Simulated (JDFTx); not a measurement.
**Run report: YSb, band-structure run**

- system: YSb (Fm-3m, 2 atoms in the cell)
- method: Kohn-Sham DFT of a periodic cell, PBEsol, PseudoDojo-SR-PBEsol-0.4.1-standard, no spin polarisation (JDFTx 1.7.0 (patched build))

The structure derives from an entry of the Crystallography Open Database.

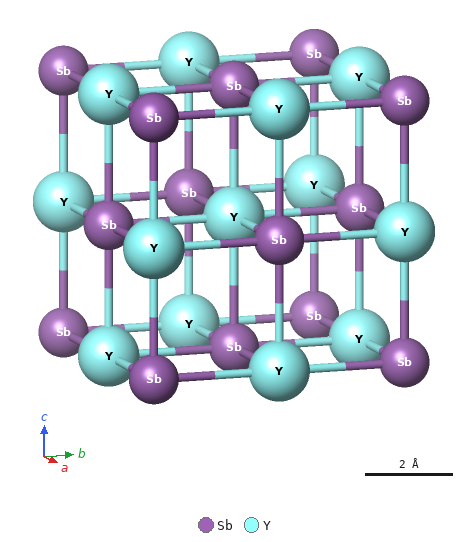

The input geometry (ball-and-stick view of the cell 4 times as large as that of the calculation, set on its symmetry axes, seen slightly off an axis). Near neighbours in the crystal (not all of them lie inside the picture): Sb has 6 Y at 3.09 to 3.10 Å; Y has 6 Sb at 3.09 to 3.10 Å.

**Input**
```
include YSb.lattice
coords-type Lattice
include YSb.ionpos

ion-species pseudo/Sb.upf
ion-species pseudo/Y.upf
elec-cutoff 40 320
elec-ex-corr gga-PBEsol
elec-smearing Fermi 0.0018374661
elec-n-bands 19
electronic-minimize nIterations 30 energyDiffThreshold 1e-06
davidson-band-ratio 1.3
forces-output-coords Cartesian
include path.kpoints
symmetries none
fix-electron-density run.$VAR

dump-name bands.$VAR
dump End Ecomponents EigStats BandEigs Kpoints Forces
```

**File YSb.lattice**
```
lattice \
    0.0000000000     5.8487023557     5.8487023557 \
    5.8487023557     0.0000000000     5.8487023557 \
    5.8487023557     5.8487023557     0.0000000000
```

**File YSb.ionpos**
```
ion Sb     0.0000000000     0.0000000000     0.0000000000 1
ion Y      0.5000000000     0.5000000000     0.5000000000 1
```

**File path.kpoints**
```
kpoint +0.0000000000 +0.0000000000 +0.0000000000 0.020000000000
kpoint +0.0714285714 +0.0000000000 +0.0714285714 0.020000000000
kpoint +0.1428571429 +0.0000000000 +0.1428571429 0.020000000000
kpoint +0.2142857143 +0.0000000000 +0.2142857143 0.020000000000
kpoint +0.2857142857 +0.0000000000 +0.2857142857 0.020000000000
kpoint +0.3571428571 +0.0000000000 +0.3571428571 0.020000000000
kpoint +0.4285714286 +0.0000000000 +0.4285714286 0.020000000000
kpoint +0.5000000000 +0.0000000000 +0.5000000000 0.020000000000
kpoint +0.5000000000 +0.0833333333 +0.5833333333 0.020000000000
kpoint +0.5000000000 +0.1666666667 +0.6666666667 0.020000000000
kpoint +0.5000000000 +0.2500000000 +0.7500000000 0.020000000000
kpoint +0.4375000000 +0.3125000000 +0.7500000000 0.020000000000
kpoint +0.3750000000 +0.3750000000 +0.7500000000 0.020000000000
kpoint +0.3281250000 +0.3281250000 +0.6562500000 0.020000000000
kpoint +0.2812500000 +0.2812500000 +0.5625000000 0.020000000000
kpoint +0.2343750000 +0.2343750000 +0.4687500000 0.020000000000
kpoint +0.1875000000 +0.1875000000 +0.3750000000 0.020000000000
kpoint +0.1406250000 +0.1406250000 +0.2812500000 0.020000000000
kpoint +0.0937500000 +0.0937500000 +0.1875000000 0.020000000000
kpoint +0.0468750000 +0.0468750000 +0.0937500000 0.020000000000
kpoint +0.0000000000 +0.0000000000 +0.0000000000 0.020000000000
kpoint +0.0833333333 +0.0833333333 +0.0833333333 0.020000000000
kpoint +0.1666666667 +0.1666666667 +0.1666666667 0.020000000000
kpoint +0.2500000000 +0.2500000000 +0.2500000000 0.020000000000
kpoint +0.3333333333 +0.3333333333 +0.3333333333 0.020000000000
kpoint +0.4166666667 +0.4166666667 +0.4166666667 0.020000000000
kpoint +0.5000000000 +0.5000000000 +0.5000000000 0.020000000000
kpoint +0.5250000000 +0.4500000000 +0.5250000000 0.020000000000
kpoint +0.5500000000 +0.4000000000 +0.5500000000 0.020000000000
kpoint +0.5750000000 +0.3500000000 +0.5750000000 0.020000000000
kpoint +0.6000000000 +0.3000000000 +0.6000000000 0.020000000000
kpoint +0.6250000000 +0.2500000000 +0.6250000000 0.020000000000
kpoint +0.5625000000 +0.2500000000 +0.6875000000 0.020000000000
kpoint +0.5000000000 +0.2500000000 +0.7500000000 0.020000000000
kpoint +0.5000000000 +0.2916666667 +0.7083333333 0.020000000000
kpoint +0.5000000000 +0.3333333333 +0.6666666667 0.020000000000
kpoint +0.5000000000 +0.3750000000 +0.6250000000 0.020000000000
kpoint +0.5000000000 +0.4166666667 +0.5833333333 0.020000000000
kpoint +0.5000000000 +0.4583333333 +0.5416666667 0.020000000000
kpoint +0.5000000000 +0.5000000000 +0.5000000000 0.020000000000
kpoint +0.4791666667 +0.4791666667 +0.5416666667 0.020000000000
kpoint +0.4583333333 +0.4583333333 +0.5833333333 0.020000000000
kpoint +0.4375000000 +0.4375000000 +0.6250000000 0.020000000000
kpoint +0.4166666667 +0.4166666667 +0.6666666667 0.020000000000
kpoint +0.3958333333 +0.3958333333 +0.7083333333 0.020000000000
kpoint +0.3750000000 +0.3750000000 +0.7500000000 0.020000000000
kpoint +0.6250000000 +0.2500000000 +0.6250000000 0.020000000000
kpoint +0.5833333333 +0.1666666667 +0.5833333333 0.020000000000
kpoint +0.5416666667 +0.0833333333 +0.5416666667 0.020000000000
kpoint +0.5000000000 +0.0000000000 +0.5000000000 0.020000000000
```

Hardware: 1 thread of Arm Neoverse V1, 24 GiB of memory available, shared host.

Launched with:
```bash
jdftx -c 1 -i bands.in -o bands.out
```

**The program's output**
```
*************** JDFTx 1.7.0 (patched build) ***************

Input parsed successfully to the following command list (including defaults):
[... the input with its defaults ...]

---------- Initializing the Grid ----------
R =
[            0       5.8487       5.8487  ]
[       5.8487            0       5.8487  ]
[       5.8487       5.8487            0  ]
unit cell volume = 400.137
G =
[  -0.537144   0.537144   0.537144  ]
[   0.537144  -0.537144   0.537144  ]
[   0.537144   0.537144  -0.537144  ]
Minimum fftbox size, Smin = [  68  68  68  ]
Chosen fftbox size, S = [  70  70  70  ]

---------- Initializing tighter grid for wavefunction operations ----------
R =
[            0       5.8487       5.8487  ]
[       5.8487            0       5.8487  ]
[       5.8487       5.8487            0  ]
unit cell volume = 400.137
G =
[  -0.537144   0.537144   0.537144  ]
[   0.537144  -0.537144   0.537144  ]
[   0.537144   0.537144  -0.537144  ]
Minimum fftbox size, Smin = [  48  48  48  ]
Chosen fftbox size, S = [  48  48  48  ]

---------- Exchange Correlation functional ----------
Initalized PBEsol GGA exchange.
Initalized PBEsol GGA correlation.

---------- Setting up pseudopotentials ----------
Width of ionic core gaussian charges (only for fluid interactions / plotting) set to 0

Reading pseudopotential file 'pseudo/Sb.upf':
  'Sb' pseudopotential, 'PBESOL' functional
  Generated using ONCVPSP code by D. R. Hamann
  15 valence electrons, 3 orbitals, 6 projectors, 1001 radial grid points, with lMax = 2
    4D    l: 2   occupation: 10.0   eigenvalue: -1.229265
    5S    l: 0   occupation:  2.0   eigenvalue: -0.473197
    5P    l: 1   occupation:  3.0   eigenvalue: -0.178030
  Core radius for overlap checks: 2.05 bohrs.

Reading pseudopotential file 'pseudo/Y.upf':
  'Y' pseudopotential, 'PBESOL' functional
  Generated using ONCVPSP code by D. R. Hamann
  11 valence electrons, 4 orbitals, 6 projectors, 1001 radial grid points, with lMax = 2
    4S    l: 0   occupation:  2.0   eigenvalue: -1.762145
    4P    l: 1   occupation:  6.0   eigenvalue: -1.024844
    4D    l: 2   occupation:  1.0   eigenvalue: -0.092844
    5S    l: 0   occupation:  2.0   eigenvalue: -0.151414
  Core radius for overlap checks: 1.53 bohrs.

Initialized 2 species with 2 total atoms.

Folded 50 k-points by 1x1x1 to 50 k-points.

---------- Setting up k-points, bands, fillings ----------
No reducable k-points.
Computing the number of bands and number of electrons
Calculating initial fillings.
nElectrons:  26.000000   nBands: 19   nStates: 50

----- Setting up reduced wavefunction bases (one per k-point) -----
average nbasis = 4843.360 , ideal nbasis = 4834.956

---------- Setting up ewald sum ----------
Optimum gaussian width for ewald sums = 2.656379 bohr.
Real space sum over 1331 unit cells with max indices [  5  5  5  ]
Reciprocal space sum over 2197 terms with max indices [  6  6  6  ]

---------- Allocating electronic variables ----------
Reading n from file 'run.n' ... done
Initializing wave functions:  linear combination of atomic orbitals

----------- Band structure minimization -------------
Minimization will be done independently for each quantum number.

---- Minimization of quantum number:     0  [ +0.0000000 +0.0000000 +0.0000000 ]  0.040000000 ----
BandDavidson: Iter:   0  Eband: -0.073778581864028
BandDavidson: Iter:   1  Eband: -0.078899135906261  dEband: -5.120554e-03
BandDavidson: Iter:   2  Eband: -0.079362217616371  dEband: -4.630817e-04
BandDavidson: Iter:   3  Eband: -0.079426986602643  dEband: -6.476899e-05
[... 668 lines of inner loops ...]
BandDavidson: Iter:   9  Eband: -0.078315936888564  dEband: -1.482391e-06
BandDavidson: Iter:  10  Eband: -0.078316660423205  dEband: -7.235346e-07
BandDavidson: Converged (dEband<1.000000e-06)
	FillingsUpdate:  mu: +0.388311569  nElectrons: 26.000000
WARNING: these k-points are no uniform mesh, so that mu and the fillings of partly filled bands are only those of these points: take mu from the calculation that made the density or potential.

Dumping 'bands.eigStats' ...
	eMin: -1.197173 at state 20 ( [ +0.000000 +0.000000 +0.000000 ] spin 0 )
	HOMO: +0.388051 at state 8 ( [ +0.500000 +0.083333 -0.416667 ] spin 0 )
	mu  : +0.388312
	LUMO: +0.393420 at state 47 ( [ -0.416667 +0.166667 -0.416667 ] spin 0 )
	eMax: +0.655616 at state 33 ( [ +0.500000 +0.250000 -0.250000 ] spin 0 )
	HOMO-LUMO gap: +0.005369
	Optical gap  : +0.024089 at state 1 ( [ +0.071429 +0.000000 +0.071429 ] spin 0 )
Done!
```

**Key numbers**

| quantity | value |
| --- | --- |
| outcome | converged |
| space group (tolerance 0.01 Å) | Fm-3m (225) |
| electrons treated | 26 |
| Fermi energy of the self-consistent step | 10.208 eV |
| gap on the band path | 0.00 eV |
| wall time | 55 s |
| peak memory | 0.16 GiB |
